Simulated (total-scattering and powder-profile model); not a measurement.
# A simulated diffractometer scan of TiFe

TiFe, cubic, space group Pm3̄m (No. 221), a = 2.976 Å. The scan is simulated, not measured: kinematic lines for Cu Kα₁ and Kα₂ radiation, an instrument's peak width, crystallites of 40 nm, a background and counting noise; each point is the mean of 11 steps.

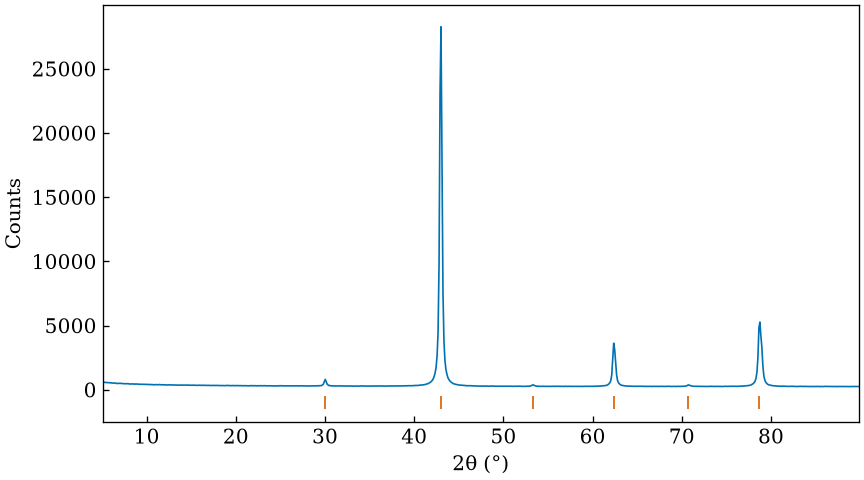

The ticks mark the lines that reach 0.4 % of the strongest; all three that reach 3 % of the strongest form maxima of their own. The highest peak, at 42.96°, is (110) with d = 2.104 Å. Kα₂ sets a second peak of half the height beside each line, 0.23° higher for (211) at 78.7°, where a line is 0.27° wide.
